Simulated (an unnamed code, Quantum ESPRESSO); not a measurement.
# BN (P6_3/mmc): third-order response

Which lines does BN (P6_3/mmc) show in Raman and infrared spectra?

Program: Quantum ESPRESSO 8.0 development, patched. Level of theory: DFT LDA, scalar-relativistic, plane waves, PseudoDojo norm-conserving pseudopotentials. Results are calculated unless marked as measured.

The database entry behind the starting cell differs from later determinations by our own check (about 0.3 % short, minor phase), so it need not match the best structure at ambient conditions.

## (1) Starting point

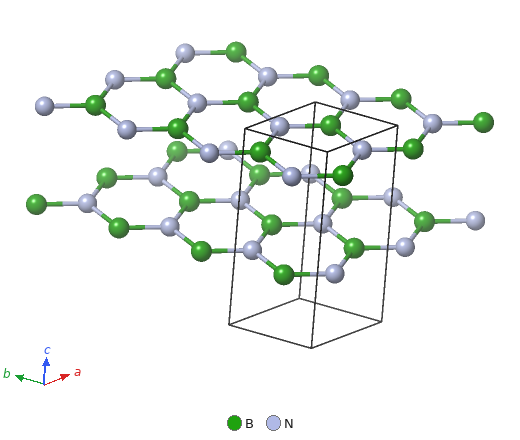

Start, viewed from a free direction; boron green, nitrogen light blue. 3×4×1 cells are drawn.

## (2) A first look

A cheap run with smearing and empty bands tells whether the crystal has a gap, which decides between fixed occupations and smearing later on.

The input, probe.in:

```
 &control
    calculation='scf',
    prefix='x',
    outdir='./tmp',
    pseudo_dir='./pseudo',
    tprnfor=.true.,
    tstress=.true.,
    verbosity='high',
 /
 &system
    ibrav=4,
    celldm(1)=4.72098939,
    celldm(3)=2.65614993,
    nat=4,
    ntyp=2,
    ecutwfc=72.0,
    occupations='smearing',
    smearing='gaussian',
    degauss=0.01,
 /
 &electrons
    conv_thr=1.0d-07,
    mixing_beta=0.7,
    electron_maxstep=100,
 /
ATOMIC_SPECIES
 B      10.8100  B.upf
 N      14.0070  N.upf
ATOMIC_POSITIONS crystal
 B      0.333333330   0.666666670   0.250000000
 B      0.666666670   0.333333330   0.750000000
 N      0.333333330   0.666666670   0.750000000
 N      0.666666670   0.333333330   0.250000000
K_POINTS automatic
 9 9 4 0 0 0
```

The run is started by

```bash
$ OMP_NUM_THREADS=1 mpirun -n 4 pw.x -nk 4 -in probe.in > probe.out
```

Output:

```text
[banners, grids, parts of the stress and lines that vanish by symmetry left out]
Program PWSCF v.8.0dev
     bravais-lattice index     =            4
     lattice parameter (alat)  =       4.7210  a.u.
[...]
kinetic-energy cutoff     =      72.0000  Ry
     charge density cutoff     =     288.0000  Ry
     scf convergence threshold =      1.0E-07
[...]
Exchange-correlation= SLA-PW-NOGX-NOGC
                           (   1   4   0   0   0   0   0)
[...]
24 Sym. Ops., with inversion, found (12 have fractional translation)
[...]
(     0          1          0      )
                  (     0          0          1      )
[...]
(  0.0000000  1.0000000  0.0000000 )
                  (  0.0000000  0.0000000  1.0000000 )
[...]
(     0         -1          0      )       ( -0.0000000 )
[...]
c_bands: 1 eigenvalues not converged on the other pools
[...]
c_bands:  1 eigenvalues not converged
     c_bands:  2 eigenvalues not converged
     c_bands: 1 eigenvalues not converged on the other pools
[...]
End of self-consistent calculation
[...]
the Fermi energy is     6.8405 ev
!    total energy              =     -53.68448826 Ry
[...]
convergence has been achieved in   9 iterations
[...]
atom    1 type  1   force =     0.00000000    0.00000000    0.00000000
     atom    2 type  1   force =     0.00000000    0.00000000    0.00000000
     atom    3 type  2   force =     0.00000000    0.00000000   -0.00000000
     atom    4 type  2   force =    -0.00000000   -0.00000000    0.00000000
[...]
Total force =     0.000000     Total SCF correction =     0.000000
[...]
total   stress  (Ry/bohr**3)                   (kbar)     P=      -35.53
[...]
XML data file, charge density, pseudopotentials, collected wavefunctions

   JOB DONE.
```

Run time: 4 s. Hardware: 4 MPI ranks of Arm Neoverse V2, shared host.

This step gave:

```
volume per atom   : 8.967 Å³
pressure          : -3.553 GPa
gap on the k-mesh : 4.258 eV
```

A gap of 4.3 eV opens on this mesh, so the crystal is taken as an insulator; the start stands at -3.6 GPa.

## (3) Relaxation

The harmonic expansion starts where the forces on the atoms vanish, and stress shifts the frequencies, so cell and atoms are relaxed with tight thresholds.

The input, relax.in:

```
 &control
    calculation='vc-relax',
    prefix='x',
    outdir='./tmp',
    pseudo_dir='./pseudo',
    tprnfor=.true.,
    tstress=.true.,
    forc_conv_thr=2.0d-05,
    etot_conv_thr=1.0d-07,
    nstep=40,
 /
 &system
    ibrav=4,
    celldm(1)=4.72098939,
    celldm(3)=2.65614993,
    nat=4,
    ntyp=2,
    ecutwfc=72.0,
    occupations='fixed',
    nbnd=10,
 /
 &electrons
    conv_thr=1.0d-11,
    mixing_beta=0.7,
    electron_maxstep=100,
 /
 &ions
 /
 &cell
    press_conv_thr=0.2,
 /
ATOMIC_SPECIES
 B      10.8100  B.upf
 N      14.0070  N.upf
ATOMIC_POSITIONS crystal
 B      0.333333330   0.666666670   0.250000000
 B      0.666666670   0.333333330   0.750000000
 N      0.333333330   0.666666670   0.750000000
 N      0.666666670   0.333333330   0.250000000
K_POINTS automatic
 9 9 4 0 0 0
```

The run is started by

```bash
$ OMP_NUM_THREADS=1 mpirun -n 4 pw.x -nk 4 -in relax.in > relax.out
```

Output:

```text
[banners, grids, parts of the stress and lines that vanish by symmetry left out]
[banner, memory and clock lines left out]
Program PWSCF v.8.0dev

[...]
kinetic-energy cutoff     =      72.0000  Ry
     charge density cutoff     =     288.0000  Ry
     scf convergence threshold =      1.0E-11
[...]
energy convergence thresh.=      1.0E-07
     force convergence thresh. =      2.0E-05
     press convergence thresh. =      2.0E-01
     Exchange-correlation= SLA-PW-NOGX-NOGC
                           (   1   4   0   0   0   0   0)
[...]
24 Sym. Ops., with inversion, found (12 have fractional translation)
[...]
number of k points=    36
[...]
End of self-consistent calculation
[...]
highest occupied, lowest unoccupied level (ev):     4.4935    8.7507
!    total energy              =     -53.68448830 Ry
[...]
convergence has been achieved in  19 iterations
[...]
atom    1 type  1   force =    -0.00000000    0.00000000   -0.00000000
     atom    2 type  1   force =     0.00000000    0.00000000    0.00000000
     atom    3 type  2   force =    -0.00000000   -0.00000000   -0.00000000
     atom    4 type  2   force =     0.00000000    0.00000000    0.00000000
     Total force =     0.000000     Total SCF correction =     0.000000
[...]
total   stress  (Ry/bohr**3)                   (kbar)     P=      -35.82
[...]
number of bfgs steps    =   0
[...]
CELL_PARAMETERS (alat=  4.72098939)
[...]
ATOMIC_POSITIONS (crystal)
B                0.3333333300        0.6666666700        0.2500000000
B                0.6666666700        0.3333333300        0.7500000000
N                0.3333333300        0.6666666700        0.7500000000
N                0.6666666700        0.3333333300        0.2500000000
[...]
New effective cutoffs (rho, wfc):  292.15   73.17
[...]
End of self-consistent calculation
[...]
highest occupied, lowest unoccupied level (ev):     4.6600    8.9571
!    total energy              =     -53.68459333 Ry
[...]
convergence has been achieved in  10 iterations
[...]
atom    1 type  1   force =     0.00000000    0.00000000    0.00000000
     atom    2 type  1   force =    -0.00000000   -0.00000000   -0.00000000
     atom    3 type  2   force =    -0.00000000    0.00000000    0.00000000
     atom    4 type  2   force =    -0.00000000    0.00000000    0.00000000
     Total force =     0.000000     Total SCF correction =     0.000000
[...]
total   stress  (Ry/bohr**3)                   (kbar)     P=       25.69
[...]
number of bfgs steps    =   1
[...]
CELL_PARAMETERS (alat=  4.72098939)
[...]
ATOMIC_POSITIONS (crystal)
[...]
New effective cutoffs (rho, wfc):  290.25   72.62
[...]
End of self-consistent calculation
[...]
highest occupied, lowest unoccupied level (ev):     4.6037    8.8800
!    total energy              =     -53.68488387 Ry
[...]
convergence has been achieved in  10 iterations
[...]
atom    1 type  1   force =    -0.00000000    0.00000000   -0.00000000
     atom    2 type  1   force =     0.00000000    0.00000000   -0.00000000
     atom    3 type  2   force =     0.00000000    0.00000000   -0.00000000
     atom    4 type  2   force =    -0.00000000    0.00000000    0.00000000
     Total force =     0.000000     Total SCF correction =     0.000000
[...]
total   stress  (Ry/bohr**3)                   (kbar)     P=       -3.01
[...]
number of bfgs steps    =   6
[...]
highest occupied, lowest unoccupied level (ev):     4.8238    9.0768
!    total energy              =     -53.68513210 Ry
[...]
convergence has been achieved in   9 iterations
[...]
Total force =     0.000000     Total SCF correction =     0.000000
[...]
total   stress  (Ry/bohr**3)                   (kbar)     P=       -1.73
[...]
number of bfgs steps    =   7
[...]
highest occupied, lowest unoccupied level (ev):     4.9376    9.1812
!    total energy              =     -53.68516089 Ry
[...]
convergence has been achieved in   9 iterations
[...]
Total force =     0.000000     Total SCF correction =     0.000000
[...]
total   stress  (Ry/bohr**3)                   (kbar)     P=        0.08
[...]
number of bfgs steps    =   8
[...]
New effective cutoffs (rho, wfc):  306.01   76.89
[...]
highest occupied, lowest unoccupied level (ev):     4.9302    9.1744
!    total energy              =     -53.68516102 Ry
[...]
convergence has been achieved in   6 iterations
[...]
Total force =     0.000000     Total SCF correction =     0.000000
[...]
total   stress  (Ry/bohr**3)                   (kbar)     P=       -0.01
[...]
number of bfgs steps    =   9
[...]
small trust_radius: resetting bfgs history
[...]
CELL_PARAMETERS (alat=  4.72098939)
[...]
ATOMIC_POSITIONS (crystal)
[...]
New effective cutoffs (rho, wfc):  306.01   76.89
[...]
End of self-consistent calculation
[...]
highest occupied, lowest unoccupied level (ev):     4.9302    9.1744
!    total energy              =     -53.68516102 Ry
[...]
convergence has been achieved in   3 iterations
[...]
atom    1 type  1   force =     0.00000000    0.00000000   -0.00000000
     atom    2 type  1   force =     0.00000000   -0.00000000    0.00000000
     atom    3 type  2   force =    -0.00000000    0.00000000    0.00000000
     atom    4 type  2   force =     0.00000000   -0.00000000   -0.00000000
     Total force =     0.000000     Total SCF correction =     0.000000
[...]
total   stress  (Ry/bohr**3)                   (kbar)     P=        0.00
[...]
bfgs converged in  11 scf cycles and  10 bfgs steps
[...]
End of BFGS Geometry Optimization
     Final enthalpy           =     -53.6851610236 Ry
     File ./tmp/x.bfgs deleted, as requested
[...]
CELL_PARAMETERS (alat=  4.72098939)
[...]
ATOMIC_POSITIONS (crystal)
[...]
N                0.3333333300        0.6666666700        0.7500000000
N                0.6666666700        0.3333333300        0.2500000000
[...]
Final scf calculation at the relaxed structure.
[...]
kinetic-energy cutoff     =      72.0000  Ry
     charge density cutoff     =     288.0000  Ry
     scf convergence threshold =      1.0E-13
[...]
press convergence thresh. =      2.0E-01
     Exchange-correlation= SLA-PW-NOGX-NOGC
                           (   1   4   0   0   0   0   0)
[...]
24 Sym. Ops., with inversion, found (12 have fractional translation)
[...]
number of k points=    36
[...]
End of self-consistent calculation
[...]
highest occupied, lowest unoccupied level (ev):     4.9303    9.1748
!    total energy              =     -53.68481360 Ry
[...]
convergence has been achieved in  23 iterations
[...]
atom    1 type  1   force =    -0.00000000   -0.00000000   -0.00000000
     atom    2 type  1   force =    -0.00000000   -0.00000000   -0.00000000
     atom    3 type  2   force =    -0.00000000   -0.00000000   -0.00000000
     atom    4 type  2   force =     0.00000000    0.00000000    0.00000000
     Total force =     0.000000     Total SCF correction =     0.000000
[...]
total   stress  (Ry/bohr**3)                   (kbar)     P=       -2.38
[...]
XML data file, charge density, pseudopotentials, collected wavefunctions
```

Elapsed: 30 s, on 4 MPI ranks.

Relaxation path:

```csv
step,energy less that of the first step (eV),largest force (eV/Å),pressure (GPa),volume (Å³)
1,0.0000,0.0000,-3.58,35.87
2,-0.0014,0.0000,2.57,35.21
3,-0.0054,0.0000,-0.31,35.44
4,-0.0059,0.0000,-0.43,35.38
5,-0.0064,0.0000,-0.43,35.31
6,-0.0070,0.0000,-0.38,35.18
7,-0.0079,0.0000,-0.30,35.00
8,-0.0088,0.0000,-0.17,34.73
9,-0.0092,0.0000,0.01,34.37
10,-0.0092,0.0000,0.00,34.39
11,-0.0092,0.0000,0.00,34.39
12,-0.0044,0.0000,-0.24,34.39
```

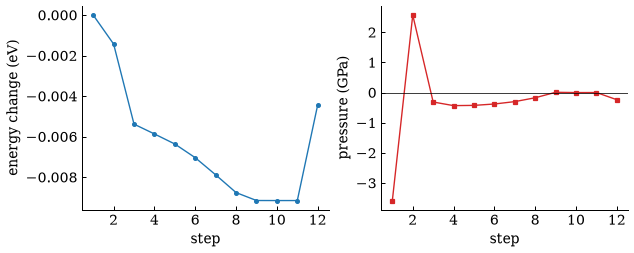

Energy and pressure along the relaxation.

```csv
"conventional cell, symmetrised",before,after,change
a (Å),2.498,2.488,-0.4 %
b (Å),2.498,2.488,-0.4 %
c (Å),6.636,6.415,-3.3 %
volume (Å³/atom),8.97,8.60,-4.1 %
```

Final coordinates:

```
CELL_PARAMETERS angstrom
2.48793 0.00000 0.00000
-1.24396 2.15461 0.00000
0.00000 0.00000 6.41536
ATOMIC_POSITIONS crystal
B 0.33333 0.66667 0.25000
B 0.66667 0.33333 0.75000
N 0.33333 0.66667 0.75000
N 0.66667 0.33333 0.25000
```

The last row of the table of steps is pw.x's closing run on a basis chosen anew for the final cell, so its energy can jump.

This step gave:

```yaml
volume_per_atom: 8.597 Å³
pressure: -0.238 GPa
gap_on_the_k_mesh: 4.244 eV
```

The volume changes by -4.1 % from the cell with which this run began.

[end of part 1 of 4]

[Host names and launcher messages were left out of these logs when they were recorded.]

[Logs are printed without paths, hosts, clocks, repeated set-up lines and the standing remarks that a program may print on its own settings, such as how far it seeks lower states.]

[Hosts, paths, dates, database ids (printed as entryN), source tags and the programs' standing remarks are cut or masked in the printed files.]
